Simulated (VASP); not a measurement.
# A VASP study of MnO2 (PBE + U): structure first, properties next, part 4 of 9

Wanted: the relaxed cell of MnO2 and its properties. The start is a computed cell from the Materials Project.

VASP 6.6.1, plane waves and PAW; the level of theory is named at each step.

Still holding for the runs below: The magnetic state follows from one typed start and may not be the lowest. Experiment finds antiferromagnetic order in this phase (below 92.7 K, arxiv:2401.02109), so this ferromagnetic run describes another state. The k-mesh is coarse for a metal.

So far. Step 3 (Second relaxation): It ends with a largest force of 0.008 eV/Å and a pressure of 0.10 GPa. The volume moved by under 0.01 %: the run met its threshold at the first step. Step 4 (Single point with fields (PBE + U)): In this run the pressure is 0.10 GPa, small enough to go on.

## (5) Band structure (PBE + U)

Level of this step: PBE, DFT+U (Mn d 1 eV), spin-polarised from a ferromagnetic start; plane waves and PAW (Mn_pv, O) (VASP).

Levels along the symmetry lines show where the bands peak and cross; KPOINTS_OPT computes them in the converged potential.

File INCAR:

```
SYSTEM = MnO2
PREC = Accurate
ENCUT = 520
EDIFF = 1E-06
NELM = 100
ISMEAR = 0
SIGMA = 0.05
LREAL = .FALSE.
ALGO = Normal
GGA = PE
NBANDS = 44
ISPIN = 2
MAGMOM = 2.799 2.799 0.054 0.054 0.054 0.054
LDAU = .TRUE.
LDAUTYPE = 2
LDAUL = 2 -1
LDAUU = 1 0
LDAUJ = 0 0
LDAUPRINT = 1
LASPH = .TRUE.
LMAXMIX = 4
LORBIT = 11
LWAVE = .FALSE.
LCHARG = .FALSE.
KPAR = 2
```

File POSCAR:

```
MnO2
1.0
    4.4515689296      0.0000000000      0.0000000000
    0.0000000000      4.4515689296      0.0000000000
    0.0000000000      0.0000000000      2.8954388431
Mn O
2 4
Direct
    0.5000000000      0.5000000000      0.5000000000
    0.0000000000      0.0000000000      0.0000000000
    0.8055697410      0.1944302590      0.5000000000
    0.6944302590      0.6944302590      0.0000000000
    0.1944302590      0.8055697410      0.5000000000
    0.3055697410      0.3055697410      0.0000000000
```

File KPOINTS:

```
Automatic mesh
0
Gamma
5 5 7
0 0 0
```

File KPOINTS_OPT:

```
Line mode
16
Line-mode
Reciprocal
  0.00000000   0.00000000   0.00000000 GAMMA
  0.00000000   0.50000000   0.00000000 X

  0.00000000   0.50000000   0.00000000 X
  0.50000000   0.50000000   0.00000000 M

  0.50000000   0.50000000   0.00000000 M
  0.00000000   0.00000000   0.00000000 GAMMA

  0.00000000   0.00000000   0.00000000 GAMMA
  0.00000000   0.00000000   0.50000000 Z

  0.00000000   0.00000000   0.50000000 Z
  0.00000000   0.50000000   0.50000000 R

  0.00000000   0.50000000   0.50000000 R
  0.50000000   0.50000000   0.50000000 A

  0.50000000   0.50000000   0.50000000 A
  0.00000000   0.00000000   0.50000000 Z

  0.00000000   0.50000000   0.00000000 X
  0.00000000   0.50000000   0.50000000 R

  0.50000000   0.50000000   0.00000000 M
  0.50000000   0.50000000   0.50000000 A
```

PAW data sets: Mn_pv and O (PBE family, release 64).

Command:

```console
$ mpirun -np 2 vasp_std
```

The log of the run:

```text
[... set-up lines as in an earlier step ...]
 entering main loop
       N       E                     dE             d eps       ncg     rms          rms(c)
DAV:   1     0.608410650957E+03    0.60841E+03   -0.25929E+04  4288   0.135E+03
DAV:   2    -0.421832470153E+01   -0.61263E+03   -0.55453E+03  4312   0.419E+02
DAV:   3    -0.612593379346E+02   -0.57041E+02   -0.55588E+02  4776   0.139E+02
DAV:   4    -0.622135826747E+02   -0.95424E+00   -0.95213E+00  4728   0.186E+01
DAV:   5    -0.622210875229E+02   -0.75048E-02   -0.75043E-02  4520   0.169E+00    0.424E+01
DAV:   6    -0.565926953396E+02    0.56284E+01   -0.59458E+01  5024   0.817E+01    0.565E+01
DAV:   7    -0.489697530282E+02    0.76229E+01   -0.52889E+01  4492   0.817E+01    0.202E+01
DAV:   8    -0.465253923513E+02    0.24444E+01   -0.36001E+00  4656   0.191E+01    0.754E+00
DAV:   9    -0.462744519718E+02    0.25094E+00   -0.77366E-01  5264   0.857E+00    0.360E+00
DAV:  10    -0.462792423800E+02   -0.47904E-02   -0.18903E-01  4544   0.238E+00    0.164E+00
DAV:  11    -0.462773472467E+02    0.18951E-02   -0.12040E-02  4596   0.907E-01    0.741E-01
DAV:  12    -0.462779963359E+02   -0.64909E-03   -0.15831E-03  4536   0.283E-01    0.241E-01
DAV:  13    -0.462776184044E+02    0.37793E-03   -0.53793E-04  4628   0.287E-01    0.975E-02
DAV:  14    -0.462776338052E+02   -0.15401E-04   -0.19196E-04  4592   0.123E-01    0.273E-02
DAV:  15    -0.462776464798E+02   -0.12675E-04   -0.26711E-05  4476   0.318E-02    0.234E-02
DAV:  16    -0.462776446647E+02    0.18151E-05   -0.59501E-06  4264   0.232E-02    0.115E-02
DAV:  17    -0.462776444780E+02    0.18665E-06   -0.15367E-06  3204   0.148E-02
   1 F= -.46277644E+02 E0= -.46277471E+02  d E =-.347445E-03  mag=     6.0022
 Start KPOINTS_OPT (optional k-point list driver)
k-point batch [1-24\144]
       N       E                     dE             ncg
DAV:   1     0.618990602349E+03   -0.14210E+05     4256
DAV:   2    -0.129590098091E+05   -0.13578E+05     4288
DAV:   3    -0.141584810575E+05   -0.11995E+04     4904
DAV:   4    -0.141806036610E+05   -0.22123E+02     4844
DAV:   5    -0.141808205157E+05   -0.21685E+00     4748
DAV:   6    -0.141808263300E+05   -0.58143E-02     4792
DAV:   7    -0.141808265445E+05   -0.21458E-03     4796
DAV:   8    -0.141808265530E+05   -0.84759E-05     4208
DAV:   9    -0.141808265533E+05   -0.33944E-06     2812
[...]
k-point batch [121-144\144]
       N       E                     dE             ncg
DAV:   1     0.420035123799E+03   -0.41770E+05     4240
DAV:   2    -0.130191768690E+05   -0.13439E+05     4268
DAV:   3    -0.142085722981E+05   -0.11894E+04     4864
DAV:   4    -0.142304375982E+05   -0.21865E+02     4764
DAV:   5    -0.142306425346E+05   -0.20494E+00     4596
DAV:   6    -0.142306476739E+05   -0.51393E-02     4572
DAV:   7    -0.142306478538E+05   -0.17982E-03     4760
DAV:   8    -0.142306478604E+05   -0.66772E-05     3976
DAV:   9    -0.142306478607E+05   -0.25726E-06     2512
```

The job ended after 6.2 min (2 MPI ranks of AMD EPYC 7R43, shared host; peak memory 0.56 GiB; 12 min of CPU time).

Parts of OUTCAR (step 5):

```text
   k-points           NKPTS =     24   k-points in BZ     NKDIM =     24   number of bands    NBANDS=     44

   NELECT =      50.0000    total number of electrons

atom =   1  type =  1  l = 2

 onsite density matrix

spin component  1

spin component  2

 occupancies and eigenvectors

  o =  0.0884  v =  0.0000  0.0000  0.0000  0.0000  0.0000 -0.5344  0.0000  0.8452  0.0000 -0.0000      0.0000  0.0000  0.0000  0.0000  0.0000  0.0000  0.0000  0.0000  0.0000  0.0000
  o =  0.1451  v =  0.0000  0.0000  0.0000  0.0000  0.0000  0.0000  0.7071  0.0000 -0.7071  0.0000      0.0000  0.0000  0.0000  0.0000  0.0000  0.0000  0.0000  0.0000  0.0000  0.0000
  o =  0.1550  v =  0.0000  0.0000  0.0000  0.0000  0.0000 -0.0000 -0.0000  0.0000  0.0000  1.0000      0.0000  0.0000  0.0000  0.0000  0.0000  0.0000  0.0000  0.0000  0.0000  0.0000
  o =  0.3179  v =  0.0000  0.0000  0.0000  0.0000  0.0000 -0.8452  0.0000 -0.5344  0.0000 -0.0000      0.0000  0.0000  0.0000  0.0000  0.0000  0.0000  0.0000  0.0000  0.0000  0.0000
  o =  0.3563  v =  0.0000  0.0000  0.0000  0.0000  0.0000  0.0000 -0.7071  0.0000 -0.7071 -0.0000      0.0000  0.0000  0.0000  0.0000  0.0000  0.0000  0.0000  0.0000  0.0000  0.0000
  o =  0.4748  v =  0.0000  0.7071 -0.0000  0.7071 -0.0000  0.0000  0.0000  0.0000  0.0000  0.0000      0.0000  0.0000  0.0000  0.0000  0.0000  0.0000  0.0000  0.0000  0.0000  0.0000
  o =  0.4883  v = -0.8620  0.0000 -0.5069  0.0000  0.0000  0.0000  0.0000  0.0000  0.0000  0.0000      0.0000  0.0000  0.0000  0.0000  0.0000  0.0000  0.0000  0.0000  0.0000  0.0000
  o =  0.9390  v = -0.5069  0.0000  0.8620  0.0000 -0.0000  0.0000  0.0000  0.0000  0.0000  0.0000      0.0000  0.0000  0.0000  0.0000  0.0000  0.0000  0.0000  0.0000  0.0000  0.0000
  o =  0.9518  v =  0.0000  0.7071 -0.0000 -0.7071 -0.0000  0.0000  0.0000  0.0000  0.0000  0.0000      0.0000  0.0000  0.0000  0.0000  0.0000  0.0000  0.0000  0.0000  0.0000  0.0000
  o =  0.9634  v =  0.0000 -0.0000 -0.0000  0.0000 -1.0000  0.0000  0.0000  0.0000  0.0000  0.0000      0.0000  0.0000  0.0000  0.0000  0.0000  0.0000  0.0000  0.0000  0.0000  0.0000

atom =   2  type =  1  l = 2

 onsite density matrix

spin component  1

spin component  2

 occupancies and eigenvectors

  o =  0.0884  v =  0.0000  0.0000  0.0000  0.0000  0.0000 -0.5344 -0.0000 -0.8452  0.0000 -0.0000      0.0000  0.0000  0.0000  0.0000  0.0000  0.0000  0.0000  0.0000  0.0000  0.0000
  o =  0.1451  v =  0.0000  0.0000  0.0000  0.0000  0.0000  0.0000 -0.7071  0.0000 -0.7071  0.0000      0.0000  0.0000  0.0000  0.0000  0.0000  0.0000  0.0000  0.0000  0.0000  0.0000
  o =  0.1550  v =  0.0000  0.0000  0.0000  0.0000  0.0000 -0.0000  0.0000 -0.0000  0.0000  1.0000      0.0000  0.0000  0.0000  0.0000  0.0000  0.0000  0.0000  0.0000  0.0000  0.0000
  o =  0.3179  v =  0.0000  0.0000  0.0000  0.0000  0.0000 -0.8452 -0.0000  0.5344  0.0000 -0.0000      0.0000  0.0000  0.0000  0.0000  0.0000  0.0000  0.0000  0.0000  0.0000  0.0000
  o =  0.3563  v =  0.0000  0.0000  0.0000  0.0000  0.0000  0.0000  0.7071  0.0000 -0.7071 -0.0000      0.0000  0.0000  0.0000  0.0000  0.0000  0.0000  0.0000  0.0000  0.0000  0.0000
  o =  0.4748  v =  0.0000 -0.7071  0.0000  0.7071  0.0000  0.0000  0.0000  0.0000  0.0000  0.0000      0.0000  0.0000  0.0000  0.0000  0.0000  0.0000  0.0000  0.0000  0.0000  0.0000
  o =  0.4883  v = -0.8620  0.0000  0.5069  0.0000 -0.0000  0.0000  0.0000  0.0000  0.0000  0.0000      0.0000  0.0000  0.0000  0.0000  0.0000  0.0000  0.0000  0.0000  0.0000  0.0000
  o =  0.9390  v = -0.5069  0.0000 -0.8620  0.0000  0.0000  0.0000  0.0000  0.0000  0.0000  0.0000      0.0000  0.0000  0.0000  0.0000  0.0000  0.0000  0.0000  0.0000  0.0000  0.0000
  o =  0.9518  v =  0.0000 -0.7071  0.0000 -0.7071  0.0000  0.0000  0.0000  0.0000  0.0000  0.0000      0.0000  0.0000  0.0000  0.0000  0.0000  0.0000  0.0000  0.0000  0.0000  0.0000
  o =  0.9634  v =  0.0000 -0.0000 -0.0000  0.0000 -1.0000  0.0000  0.0000  0.0000  0.0000  0.0000      0.0000  0.0000  0.0000  0.0000  0.0000  0.0000  0.0000  0.0000  0.0000  0.0000

 E-fermi :   4.7653

 spin component 1
 k-point     1 :       0.0000    0.0000    0.0000
  band No.  band energies     occupation
    ...
     25       3.9139      1.00000
     26       3.9139      1.00000
     27       4.4333      1.00000
     28       4.4606      1.00000
     29       4.6188      0.99998
     30       7.6154      0.00000
     31       7.6154      0.00000
     32       8.2033      0.00000
     33      12.4391      0.00000
     34      15.9181      0.00000
    ...

 k-point     2 :       0.2000    0.0000    0.0000
  band No.  band energies     occupation
    ...
     24       3.4835      1.00000
     25       3.5461      1.00000
     26       3.6928      1.00000
     27       4.3231      1.00000
     28       4.3452      1.00000
     29       5.4128      0.00000
     30       7.5316      0.00000
     31       7.5602      0.00000
     32       8.0349      0.00000
     33      12.9805      0.00000
    ...

  Total        0.0600229      0.0600229      0.0402505      0.0000000      0.0000000      0.0000000
  in kB        1.6760498      1.6760498      1.1239353      0.0000000      0.0000000      0.0000000
  external PRESSURE =       1.4920116 kB  Pullay stress =       0.0000000 kB

 POSITION                                       TOTAL-FORCE (eV/Angst)
 -----------------------------------------------------------------------------------
      2.22578      2.22578      1.44772         0.000000      0.000000      0.000000
      0.00000      0.00000      0.00000         0.000000      0.000000      0.000000
      3.58605      0.86552      1.44772        -0.005533      0.005533      0.000000
      3.09130      3.09130      0.00000         0.005533      0.005533      0.000000
      0.86552      3.58605      1.44772         0.005533     -0.005533     -0.000000
      1.36026      1.36026      0.00000        -0.005533     -0.005533     -0.000000
 -----------------------------------------------------------------------------------
    total drift:                                0.000000      0.000000      0.000000

  FREE ENERGIE OF THE ION-ELECTRON SYSTEM (eV)
  ---------------------------------------------------
  free  energy   TOTEN  =       -46.2776444780 eV

  energy  without entropy=      -46.2772970330  energy(sigma->0) =      -46.27747076

[... 13 parts as in an earlier step ...]

[... 13 further parts left out ...]
```

Numbers from this step:

| Quantity | Value |
| --- | --- |
| bands | 44 |
| Fermi energy | 4.765 eV |
| pressure | 0.1492 GPa |

Spin up. The electronic bands at the labelled points (eV, zero at the Fermi level; # counts the bands kept):

| point | #15 | #16 | #17 | #18 | #19 | #20 | #21 | #22 |
| --- | --- | --- | --- | --- | --- | --- | --- | --- |
| Γ | -0.85 | -0.85 | -0.33 | -0.30 | -0.15 | 2.85 | 2.85 | 3.44 |
| X | -1.38 | -1.38 | -0.68 | -0.68 | 2.28 | 2.28 | 2.65 | 2.65 |
| M | -1.73 | -1.73 | 0.00 | 0.00 | 1.46 | 1.46 | 2.82 | 2.82 |
| Γ | -0.85 | -0.85 | -0.33 | -0.30 | -0.15 | 2.85 | 2.85 | 3.44 |
| Z | -1.09 | -1.09 | -0.15 | -0.15 | 1.36 | 1.36 | 1.84 | 1.84 |
| R | -1.54 | -1.54 | -0.07 | -0.07 | 0.29 | 0.29 | 3.32 | 3.32 |
| A | -0.86 | -0.86 | -0.59 | -0.59 | 1.86 | 1.86 | 2.00 | 2.00 |
| Z | -1.09 | -1.09 | -0.15 | -0.15 | 1.36 | 1.36 | 1.84 | 1.84 |
| jump to X | -1.38 | -1.38 | -0.68 | -0.68 | 2.28 | 2.28 | 2.65 | 2.65 |
| R | -1.54 | -1.54 | -0.07 | -0.07 | 0.29 | 0.29 | 3.32 | 3.32 |
| jump to M | -1.73 | -1.73 | 0.00 | 0.00 | 1.46 | 1.46 | 2.82 | 2.82 |
| A | -0.86 | -0.86 | -0.59 | -0.59 | 1.86 | 1.86 | 2.00 | 2.00 |

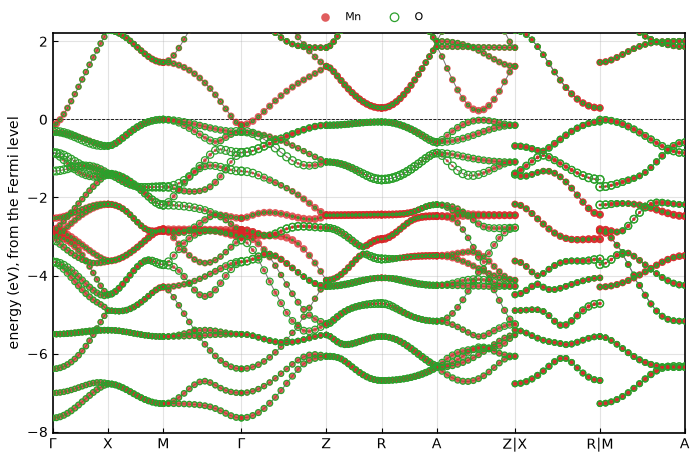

Electronic bands along the path; dots are coloured as in the legend, and their area grows with the weight.

Spin down. Electronic bands along the path, in eV, zero at the Fermi level; v1 is the highest filled band, c1 the lowest empty one:

| point | v4 | v3 | v2 | v1 | c1 | c2 | c3 | c4 |
| --- | --- | --- | --- | --- | --- | --- | --- | --- |
| Γ | -1.36 | -0.63 | -0.63 | -0.03 | 0.71 | 0.98 | 1.13 | 1.13 |
| X | -2.47 | -2.47 | -0.86 | -0.86 | 1.35 | 1.35 | 1.68 | 1.68 |
| M | -2.19 | -2.19 | -1.58 | -1.58 | 0.71 | 0.71 | 1.14 | 1.14 |
| Γ | -1.36 | -0.63 | -0.63 | -0.03 | 0.71 | 0.98 | 1.13 | 1.13 |
| Z | -2.58 | -2.58 | -2.00 | -2.00 | 1.68 | 1.68 | 1.89 | 1.89 |
| R | -2.49 | -2.49 | -1.19 | -1.19 | 0.87 | 0.87 | 1.69 | 1.69 |
| A | -1.42 | -1.42 | -1.13 | -1.13 | 1.58 | 1.58 | 1.75 | 1.75 |
| Z | -2.58 | -2.58 | -2.00 | -2.00 | 1.68 | 1.68 | 1.89 | 1.89 |
| jump to X | -2.47 | -2.47 | -0.86 | -0.86 | 1.35 | 1.35 | 1.68 | 1.68 |
| R | -2.49 | -2.49 | -1.19 | -1.19 | 0.87 | 0.87 | 1.69 | 1.69 |
| jump to M | -2.19 | -2.19 | -1.58 | -1.58 | 0.71 | 0.71 | 1.14 | 1.14 |
| A | -1.42 | -1.42 | -1.13 | -1.13 | 1.58 | 1.58 | 1.75 | 1.75 |

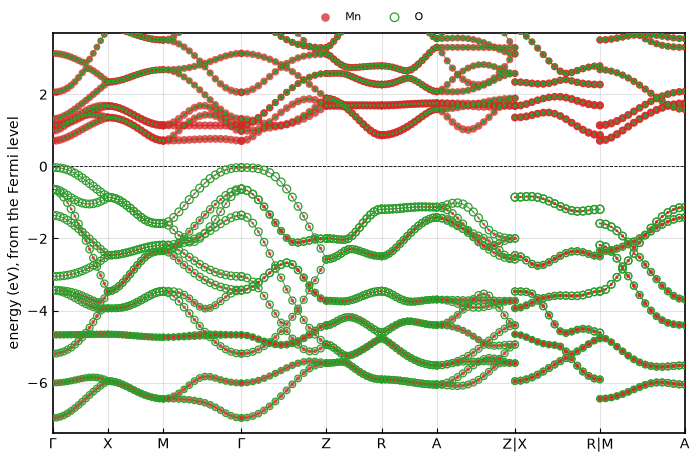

Electronic bands along the path; dots are coloured as in the legend, and their area grows with the weight.

There is no gap at this level; the bands overlap by 0.14 eV.

(Continued in part 5 of 9.)

[Lines on the potential files, build, host, timing and source positions are cut from VASP's logs without a mark.]

[Logs are printed without paths, hosts, clocks, repeated set-up lines and the standing remarks that a program may print on its own settings, such as how far it seeks lower states.]

[Hosts, paths, dates, database ids (printed as entryN), source tags and the programs' standing remarks are cut or masked in the printed files.]

[A measured line is paired with the nearest computed mode of its activity, which favours agreement.]

[In band tables of VASP the shares of atoms and orbitals are scaled to a sum of 1 inside the atoms' spheres.]
